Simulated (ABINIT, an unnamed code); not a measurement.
# Excitons of BN (P6_3mc): kernels and approximations, part 2 of 3

Wanted: excitons and ε₂ of BN (P6_3mc), with cost.

ABINIT 10.8.3.22 (patched build) and the unnamed code; PBEsol and many-body steps on it, plane waves. Known limits of the many-body steps: not at the basis limit; coarse k mesh; bindings not settled in the k mesh.

So far. Step 4 (Self-energy, 3×3×2 mesh, 19 bands, screening to 98 eV): The gap on the mesh goes from 5.04 eV to 6.78 eV, a correction of +1.74 eV. Step 5 (Excitons): The lowest state lies at 8.948 eV, 1.236 eV under the direct gap.

The database entry behind the starting cell has ideal inner coordinates that were not refined, so it need not match the best structure at ambient conditions.

## (6) Triplet (no exchange term)

Level of this step: Bethe-Salpeter equation on PBEsol with a scissors shift, plane waves, norm-conserving pseudopotentials (ABINIT).

Contents of run.abi:

```
acell 3*1.0 Angstrom
rprim 
  2.536000000002 -0.000000000000 0.000000000000
  -1.268000000000 2.196240423999 0.000000000000
  0.000000000000 0.000000000000 4.199000000000
ntypat 2
znucl 5 7
natom 4
typat 1 1 2 2
xred 
  0.666666666667 0.333333333333 0.000000000000
  0.333333333333 0.666666666667 0.500000000000
  0.666666666667 0.333333333333 0.375000000000
  0.333333333333 0.666666666667 0.875000000000
pp_dirpath "pseudos"
pseudos "B.upf, N.upf"
ecut 36
ngkpt 3 3 2
nshiftk 1
shiftk 0 0 0
kptopt 1
chksymbreak 0
istwfk *1
occopt 1
irdwfk 1
optdriver 99
bs_calctype 1
mbpt_sciss 1.738 eV
bs_loband 4
nband 10
bs_exchange_term 0
bs_coulomb_term 11
bs_coupling 0
bs_algorithm 1
bs_freq_mesh 0 14 0.1 eV
zcut 0.15 eV
ecuteps 3.6
ecutwfn 18
inclvkb 2
irdscr 1
indata_prefix "in"
outdata_prefix "out"
tmpdata_prefix "tmp"
```

Command:

```bash
> abinit run.abi > log
```

Numbers of over 12 decimals in the logs are rounded to 6 here.

What it wrote:

```text
.Version 10.8.3.22 of ABINIT. v10.8.2 released Aug 2026.

 Symmetries : space group P6_3 m c (#186); Bravais hP (primitive hexag.)
[... echo of the input left out ...]
== DATASET  1 ==================================================================
-   mpi_nproc: 1, omp_nthreads: -1 (-1 if OMP is not activated)

--- !DatasetInfo
iteration_state: {dtset: 1, }
dimensions: {natom: 4, nkpt: 6, mband: 10, nsppol: 1, nspinor: 1, nspden: 1, mpw: 592, }
cutoff_energies: {ecut:  18.0, pawecutdg:  -1.0, }
electrons: {nelect:   1.60000000E+01, charge:   0.00000000E+00, occopt:   1.00000000E+00, tsmear:   1.00000000E-02, }

 Exciton: Calculation of dielectric properties by solving the Bethe-Salpeter equation
 in frequency domain and reciprocal space on a transitions basis set.
 Based on a program developed by L. Reining, V. Olevano, F. Sottile,
 S. Albrecht, and G. Onida. Incorporated in ABINIT by M. Giantomassi.

.Using double precision arithmetic ; gwpc =  8

[... cell and pseudopotentials left out ...]
--------------------------------------------------------------------------------

 ==== K-mesh for the wavefunctions ====
 Number of points in the irreducible wedge :     6
[... list of points left out ...]
 Together with 12 symmetry operations and time-reversal symmetry
 yields    18 points in the full Brillouin Zone.

 ==== Q-mesh for the screening function ====
 Number of points in the irreducible wedge :     6
[... list of points left out ...]
 Together with 12 symmetry operations and time-reversal symmetry
 yields    18 points in the full Brillouin Zone.

 vcoul_init : cutoff-mode = AUXILIARY_FUNCTION
 q-points for optical limit:   1
     1)      0.000010    0.000020    0.000030
 setmesh: FFT mesh size selected  =    12x   12x   24
[...]
average of density, n =  0.101316
 r_s =    1.3307
 omega_plasma =   30.7039 [eV]

. Writing resonant excitonic Hamiltonian on file out_BSR; file size=   0.00 [Gb].
 Direct diagonalization of the resonant excitonic Hamiltonian, Matrix size= 180
. Using LAPACK sequential version.
 Excitonic eigenvalues in eV up to n=   32
   9.03846   9.04522   9.04799   9.22246   9.35829   9.36016   9.44132   9.45253
   9.45262   9.51901   9.52280   9.56134  10.35279  10.35430  10.36777  10.40204
  10.49558  10.49703  10.56656  10.57131  10.75558  10.99189  10.99460  11.12222
  11.15347  11.15370  11.19870  11.23140  11.23314  11.26697  11.26891  11.26992

 First excitonic eigenvalue=    9.04 [eV]
 Last  excitonic eigenvalue=   21.62 [eV]

 GW  direct gap      10.18  0.00 [eV]
 EXC direct gap       9.04  0.00 [eV]
 EXC binding energy   1.15  0.00 [eV]

 Excitonic eigenvalues up to the GW energy gap [eV]
  1 (  9.04  0.00)
  2 (  9.05  0.00)
  3 (  9.05  0.00)
[...]
11 (  9.52  0.00)
 12 (  9.56  0.00)

 Macroscopic dielectric function:
 omega [eV] <KS_RPA_nlf>  <GW_RPA_nlf>  <BSE>
   0.0000   3.4801   0.0000   3.1416   0.0000   3.4890   0.0000
   0.1000   3.4803   0.0006   3.1418   0.0004   3.4892   0.0006
   0.2000   3.4809   0.0012   3.1422   0.0008   3.4898   0.0013
[...]
0.8000   3.4934   0.0050   3.1501   0.0032   3.5024   0.0051
   0.9000   3.4969   0.0057   3.1524   0.0036   3.5060   0.0057

 Writing KS-RPA macroscopic dielectric function without local fields to file: out_RPA_NLF_MDF
 Writing GW-RPA macroscopic dielectric function without local fields to file: out_GW_NLF_MDF
 Writing EXC Macroscopic dielectric function to file: out_EXC_MDF

== END DATASET(S) ==============================================================
================================================================================

 -outvars: echo values of variables after computation  --------
           etotal      0.0000000000E+00
            nband          10
             nkpt           6
          spgroup         186
 [... the other variables as echoed above ...]

 Calculation completed.
```

The lowest triplet lies at 9.038 eV; without spin-orbit coupling triplets are dark, so no spectrum is read. It stands above the singlet of this mesh, which can only come from a narrower window.

## (7) Beyond Tamm-Dancoff

run.abi: that of step 6 with these lines changed.

```diff
@@ -30,5 +30,5 @@
 nband 10
-bs_exchange_term 0
+bs_exchange_term 1
 bs_coulomb_term 11
-bs_coupling 0
+bs_coupling 1
 bs_algorithm 1
```

Command:

```bash
> abinit run.abi > log
```

What it wrote:

```text
.Version 10.8.3.22 of ABINIT. v10.8.2 released Aug 2026.

 Symmetries : space group P6_3 m c (#186); Bravais hP (primitive hexag.)
[... echo of the input left out ...]
== DATASET  1 ==================================================================
-   mpi_nproc: 1, omp_nthreads: -1 (-1 if OMP is not activated)

--- !DatasetInfo
iteration_state: {dtset: 1, }
dimensions: {natom: 4, nkpt: 6, mband: 10, nsppol: 1, nspinor: 1, nspden: 1, mpw: 592, }
cutoff_energies: {ecut:  18.0, pawecutdg:  -1.0, }
electrons: {nelect:   1.60000000E+01, charge:   0.00000000E+00, occopt:   1.00000000E+00, tsmear:   1.00000000E-02, }

 Exciton: Calculation of dielectric properties by solving the Bethe-Salpeter equation
 in frequency domain and reciprocal space on a transitions basis set.
 Based on a program developed by L. Reining, V. Olevano, F. Sottile,
 S. Albrecht, and G. Onida. Incorporated in ABINIT by M. Giantomassi.

.Using double precision arithmetic ; gwpc =  8

[... cell and pseudopotentials left out ...]
--------------------------------------------------------------------------------

 ==== K-mesh for the wavefunctions ====
 Number of points in the irreducible wedge :     6
[... list of points left out ...]
 Together with 12 symmetry operations and time-reversal symmetry
 yields    18 points in the full Brillouin Zone.

 ==== Q-mesh for the screening function ====
 Number of points in the irreducible wedge :     6
[... list of points left out ...]
 Together with 12 symmetry operations and time-reversal symmetry
 yields    18 points in the full Brillouin Zone.

 vcoul_init : cutoff-mode = AUXILIARY_FUNCTION
 q-points for optical limit:   1
     1)      0.000010    0.000020    0.000030
 setmesh: FFT mesh size selected  =    12x   12x   24
[...]
q = (  0.000000  0.000000  1.262888) [r.l.u.]
 q = (  0.762725 -0.381363  0.000000) [r.l.u.]
 q = (  0.000000  0.660540  0.000000) [r.l.u.]
 q = (  0.000000  0.000000  1.262888) [r.l.u.]
 Number of electrons calculated from density =   15.9900; Expected =   16.0000
 average of density, n =  0.101316
 r_s =    1.3307
 omega_plasma =   30.7039 [eV]

. Writing resonant excitonic Hamiltonian on file out_BSR; file size=   0.00 [Gb].
. Writing coupling excitonic Hamiltonian on file out_BSC; file size=   0.00 [Gb].
. Direct diagonalization of the full excitonic Hamiltonian, Matrix size= 360
. Using LAPACK sequential version to solve FHv = ev with H positive definite.
 First excitonic eigenvalue:    9.04 [eV].
 Last  excitonic eigenvalue:   21.80 [eV].

 GW  direct gap      10.18  0.00 [eV]
 EXC direct gap       9.04  0.00 [eV]
 EXC binding energy   1.15  0.00 [eV]

 Excitonic eigenvalues up to the GW energy gap [eV]
181 (  9.04  0.00)
182 (  9.09  0.00)
183 (  9.10  0.00)
[...]
191 (  9.54  0.00)
192 (  9.56  0.00)

 Macroscopic dielectric function:
 omega [eV] <KS_RPA_nlf>  <GW_RPA_nlf>  <BSE>
   0.0000   3.4801   0.0000   3.1416   0.0000   3.4283  -0.0000
   0.1000   3.4803   0.0006   3.1418   0.0004   3.4285   0.0006
   0.2000   3.4809   0.0012   3.1422   0.0008   3.4291   0.0012
[...]
0.8000   3.4934   0.0050   3.1501   0.0032   3.4411   0.0048
   0.9000   3.4969   0.0057   3.1524   0.0036   3.4445   0.0054

 Writing KS-RPA macroscopic dielectric function without local fields to file: out_RPA_NLF_MDF
 Writing GW-RPA macroscopic dielectric function without local fields to file: out_GW_NLF_MDF
 Writing EXC Macroscopic dielectric function to file: out_EXC_MDF

== END DATASET(S) ==============================================================
================================================================================

 -outvars: echo values of variables after computation  --------
           etotal      0.0000000000E+00
            nband          10
             nkpt           6
          spgroup         186
 [... the other variables as echoed above ...]

 Calculation completed.
```

Numbers from this step:

```
direct gap of the transition levels              : 10.18 eV
transitions in the window                        : 180
lowest state                                     : 9.04 eV
binding of the lowest state below the direct gap : 1.144 eV
Coulomb term of one mesh cell                    : 1.051 eV
```

The binding is 1.1 times the screened Coulomb term of one mesh cell (1.05 eV), so it is not shown settled.

The lowest state lies at 9.040 eV, 1.144 eV under the direct gap.

The ε₂ has structure finer than the step of the table below, so its rows give means over 1 eV, whole bins alone (the curve runs from 0 to 13.9 eV). Peaks (eV: height): BSE 10.7: 50.8; no electron-hole interaction 12.3: 41.7, 13.2: 22.2; Kohn-Sham, no shift 10.5: 42.1, 11.5: 21.2, 12.4: 10.2.

Mean over the three Cartesian directions of q; broadening 0.15 eV; transition window only. Limits: finite bands, cutoff and mesh; coarse k mesh; exciton not shown settled in the k mesh. Table of ε₂ by photon energy; means over each step:

```
photon energy (eV)      BSE  no electron-hole interaction  Kohn-Sham, no shift
                 1  0.00610                       0.00405              0.00636
                 2   0.0128                       0.00841               0.0134
                 3   0.0211                        0.0135               0.0220
                 4   0.0321                        0.0198               0.0337
                 5   0.0483                        0.0283               0.0511
                 6   0.0750                        0.0405               0.0806
                 7    0.126                        0.0597                0.142
                 8    0.252                        0.0942                0.548
                 9     1.31                         0.174                 1.14
                10     5.38                         0.897                 8.83
                11     22.3                          1.17                 19.9
                12     7.23                          16.9                 7.28
                13     3.11                          14.7                 2.35
```

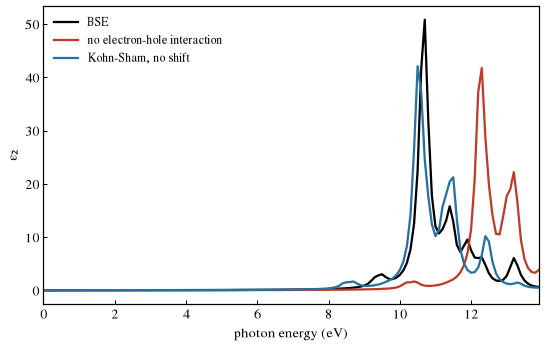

ε₂ against photon energy.

## (8) RPA with local fields (no direct term)

run.abi: that of step 7 with these lines changed.

```diff
@@ -29,8 +29,8 @@
 bs_loband 4
-nband 10
+nband 14
 bs_exchange_term 1
-bs_coulomb_term 11
-bs_coupling 1
-bs_algorithm 1
-bs_freq_mesh 0 14 0.1 eV
+bs_coulomb_term 0
+bs_coupling 0
+bs_algorithm 2
+bs_freq_mesh 0 16 0.1 eV
 zcut 0.15 eV
@@ -40,2 +40,4 @@
 irdscr 1
+bs_haydock_niter 300
+bs_haydock_tol -0.02 0
 indata_prefix "in"
```

Command:

```bash
> abinit run.abi > log
```

What it wrote:

```text
.Version 10.8.3.22 of ABINIT. v10.8.2 released Aug 2026.

 Symmetries : space group P6_3 m c (#186); Bravais hP (primitive hexag.)
[... echo of the input left out ...]
== DATASET  1 ==================================================================
-   mpi_nproc: 1, omp_nthreads: -1 (-1 if OMP is not activated)

--- !DatasetInfo
iteration_state: {dtset: 1, }
dimensions: {natom: 4, nkpt: 6, mband: 14, nsppol: 1, nspinor: 1, nspden: 1, mpw: 592, }
cutoff_energies: {ecut:  18.0, pawecutdg:  -1.0, }
[...]
0.1000   5.0283   0.0009   4.5041   0.0006   4.4388   0.0006
   0.2000   5.0292   0.0018   4.5047   0.0012   4.4393   0.0011
[...]
0.8000   5.0477   0.0074   4.5167   0.0048   4.4507   0.0046
   0.9000   5.0530   0.0084   4.5201   0.0054   4.4540   0.0051

== END DATASET(S) ==============================================================
================================================================================

 -outvars: echo values of variables after computation  --------
           etotal      0.0000000000E+00
            nband          14
             nkpt           6
          spgroup         186
 [... the other variables as echoed above ...]

 Calculation completed.
```

This step gave:

* direct gap of the transition levels: 10.18 eV
* transitions in the window: 540

## (9) Dielectric constant by perturbation theory

This step: unnamed code; DFT, PBEsol, linear response to an electric field, plane waves, PAW.

ε∞ sets how strongly the crystal screens. Perturbation theory gives it with local fields and without a sum over empty bands.

Contents of input.yaml:

```yaml
crystal:
  lattice:
    - [2.536, 0.0, 0.0]
    - [-1.268, 2.196240424, 0.0]
    - [0.0, 0.0, 4.199]
  atoms:
    - { symbol: B, position: [0.6666666667, 0.3333333333, 0.0] }
    - { symbol: B, position: [0.3333333333, 0.6666666667, 0.5] }
    - { symbol: "N", position: [0.6666666667, 0.3333333333, 0.375] }
    - { symbol: "N", position: [0.3333333333, 0.6666666667, 0.875] }
kpoints:
  mp_grid: { grid: [9, 9, 6] }
hamiltonian:
  xc: pbesol
scf:
  occupations: { method: fixed }
dielectric: {}
```

Command:

```bash
> dft run input.yaml --threads 1 --pin off --max-ram 1382MiB --backend cpu --events-out ev --progress --plain --runs-dir out
```

What it wrote:

```text
Engine: dft, aarch64-unknown-linux-gnu
Pseudopotentials: kind: paw
Pseudopotential: B, paw, valence charge 3, recommended cutoff 420 eV (normal), B.paw
Pseudopotential: N, paw, valence charge 5, recommended cutoff 420 eV (normal), N.paw
Functional definition: PBEsol
  exchange = pbesol_x
  correlation = pbesol_c
Crystal: 4 atoms, lattice volume = 23.387 Å³
[...]
-0.00000    1.83427    0.00000
[...]
site 2:
[...]
0.00000   -0.00000   -1.93597
    site 3:
        -1.83427    0.00000   -0.00000
         0.00000   -1.83427   -0.00000
        -0.00000    0.00000   -1.93597
  Z* charge neutrality: 2.216e-3 e pre-enforcement
  solved inside a basis spanned on kpoints, on 10×10×6 k-points, its susceptibility summed on 14×14×8: ε∞ is read to err by 1.2e-2, Z* by 7.6e-3 e (field_mesh: kpoints solves on kpoints); Z* is corrected for what the basis lacks
[key lines of the parts left out:]
SCF converged after 6 iterations
Free energy (F): -1067.604329 eV
Fermi energy:    11.449703 eV
```

Elapsed: 31 s, on 1 thread; peak memory 0.43 GiB.

The field response gives a mean ε∞ of 4.64, which the model screening below takes as its input.

## (10) Model screening

This step: ABINIT 10.8.3.22 (patched build); Bethe-Salpeter equation on PBEsol with a scissors shift, plane waves, norm-conserving pseudopotentials.

run.abi: that of step 8 with these lines changed.

```diff
@@ -31,3 +31,3 @@
 bs_exchange_term 1
-bs_coulomb_term 0
+bs_coulomb_term 21
 bs_coupling 0
@@ -39,3 +39,4 @@
 inclvkb 2
-irdscr 1
+mdf_epsinf 4.64
+irdden 1
 bs_haydock_niter 300
```

Command:

```bash
> abinit run.abi > log
```

What it wrote:

```text
.Version 10.8.3.22 of ABINIT. v10.8.2 released Aug 2026.

 Symmetries : space group P6_3 m c (#186); Bravais hP (primitive hexag.)
[... echo of the input left out ...]
== DATASET  1 ==================================================================
-   mpi_nproc: 1, omp_nthreads: -1 (-1 if OMP is not activated)

--- !DatasetInfo
iteration_state: {dtset: 1, }
dimensions: {natom: 4, nkpt: 6, mband: 14, nsppol: 1, nspinor: 1, nspden: 1, mpw: 592, }
cutoff_energies: {ecut:  18.0, pawecutdg:  -1.0, }
[...]
0.1000   5.0283   0.0009   4.5041   0.0006   5.2197   0.0010
   0.2000   5.0292   0.0018   4.5047   0.0012   5.2208   0.0021
[...]
0.8000   5.0477   0.0074   4.5167   0.0048   5.2417   0.0084
   0.9000   5.0530   0.0084   4.5201   0.0054   5.2477   0.0095

== END DATASET(S) ==============================================================
================================================================================

 -outvars: echo values of variables after computation  --------
           etotal      0.0000000000E+00
            nband          14
             nkpt           6
          spgroup         186
 [... the other variables as echoed above ...]

 Calculation completed.
```

This step gave:

- direct gap of the transition levels: 10.18 eV
- transitions in the window: 540
- Coulomb term of one mesh cell: 1.176 eV

The ε₂ has structure finer than the step of the table below, so its rows give means over 1 eV, whole bins alone (the curve runs from 0 to 15.9 eV). Peaks (eV: height): BSE 10.5: 69.7, 11.3: 21.0; no electron-hole interaction 12.3: 42.9, 13.0: 26.1, 14.1: 13.6; Kohn-Sham, no shift 10.5: 43.0, 11.2: 25.8, 12.4: 14.0, 14.2: 13.2.

Mean over the three Cartesian directions of q; broadening 0.15 eV; transition window only. Limits: finite bands, cutoff and mesh; coarse k mesh; exciton not shown settled in the k mesh. ε₂ against photon energy; means over each step:

```
photon energy (eV)     BSE  no electron-hole interaction  Kohn-Sham, no shift
                 1  0.0107                       0.00605              0.00937
                 2  0.0225                        0.0126               0.0197
                 3  0.0370                        0.0201               0.0323
                 4  0.0568                        0.0294               0.0492
                 5  0.0865                        0.0417               0.0743
                 6   0.137                        0.0593                0.117
                 7   0.239                        0.0870                0.208
                 8   0.533                         0.137                0.793
                 9    4.24                         0.256                 2.73
                10    21.3                          1.52                 9.29
                11    21.2                          2.45                 24.7
                12    8.81                          17.6                 11.7
                13    5.59                          19.8                 5.57
                14    3.78                          9.47                 8.19
                15    3.30                          5.67                 5.02
```

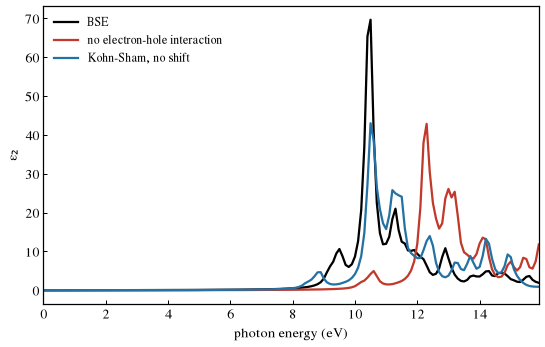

ε₂ against photon energy.

## (11) Empty states on the mesh, 6×6×4 mesh, 24 bands

This step: DFT, PBEsol, plane waves, norm-conserving pseudopotentials.

Contents of run.abi:

```
acell 3*1.0 Angstrom
rprim 
  2.536000000002 -0.000000000000 0.000000000000
  -1.268000000000 2.196240423999 0.000000000000
  0.000000000000 0.000000000000 4.199000000000
ntypat 2
znucl 5 7
natom 4
typat 1 1 2 2
xred 
  0.666666666667 0.333333333333 0.000000000000
  0.333333333333 0.666666666667 0.500000000000
  0.666666666667 0.333333333333 0.375000000000
  0.333333333333 0.666666666667 0.875000000000
pp_dirpath "pseudos"
pseudos "B.upf, N.upf"
ecut 36
ngkpt 6 6 4
nshiftk 1
shiftk 0.11 0.21 0.31
kptopt 3
chksymbreak 0
iscf -2
irdden 1
istwfk *1
nband 24
nbdbuf 4
tolwfr 1e-09
nstep 60
prtvol 0
indata_prefix "in"
outdata_prefix "out"
tmpdata_prefix "tmp"
```

Command:

```bash
> abinit run.abi > log
```

What it wrote:

```text
.Version 10.8.3.22 of ABINIT. v10.8.2 released Aug 2026.

 Symmetries : space group P6_3 m c (#186); Bravais hP (primitive hexag.)
[... echo of the input left out ...]
== DATASET  1 ==================================================================
-   mpi_nproc: 1, omp_nthreads: -1 (-1 if OMP is not activated)

--- !DatasetInfo
iteration_state: {dtset: 1, }
dimensions: {natom: 4, nkpt: 144, mband: 24, nsppol: 1, nspinor: 1, nspden: 1, mpw: 1651, }
cutoff_energies: {ecut:  36.0, pawecutdg:  -1.0, }
[...]
-0.43812   -0.28890   -0.08519    0.22692    0.23174    0.29400    0.30544    0.30974
   0.62048    0.62874    0.63801    0.67512    0.72204    0.75166    0.75701    0.90169
   1.06176    1.10882    1.16018    1.18360    1.26659    1.30372    1.31932    1.36099
 prteigrs : prtvol=0 or 1, do not print more k-points.

== END DATASET(S) ==============================================================
================================================================================

 -outvars: echo values of variables after computation  --------
            nband          24
             nkpt         144
          spgroup         186
 [... the other variables as echoed above ...]

 Calculation completed.
```

This step gave:

* gap: 5.434 eV
* k of the valence top: 0.0183, 0.035, 0.0775
* k of the conduction bottom: -0.315, -0.2983, 0.0775
* least direct gap: 8.387 eV
* k points computed: 144
* lowest point of the top converged band, above the valence top: 21.91 eV

On this mesh the gap is 5.434 eV.

[end of part 2 of 3]

[Paths, hosts, dates, memory and timing lines, banners, echoed tables and standing remarks are left out of the program output.]

[Logs are printed without paths, hosts, clocks, repeated set-up lines and the standing remarks that a program may print on its own settings, such as how far it seeks lower states.]

[Runs of the session that timed out or met a known fault of the program may be left out.]

[Hosts, paths, dates, database ids (printed as entryN), source tags and the programs' standing remarks are cut or masked in the printed files.]

[G0W0 gaps are taken among the corrected bands and points alone; a level outside them can change the order at an edge.]

[Where the unnamed code stands beside ABINIT at settings called matched, ABINIT's density can come from a denser mesh and the files from another edition; pairs whose starting gaps differed by over 0.03 eV were left out, so agreement reads better than it is.]
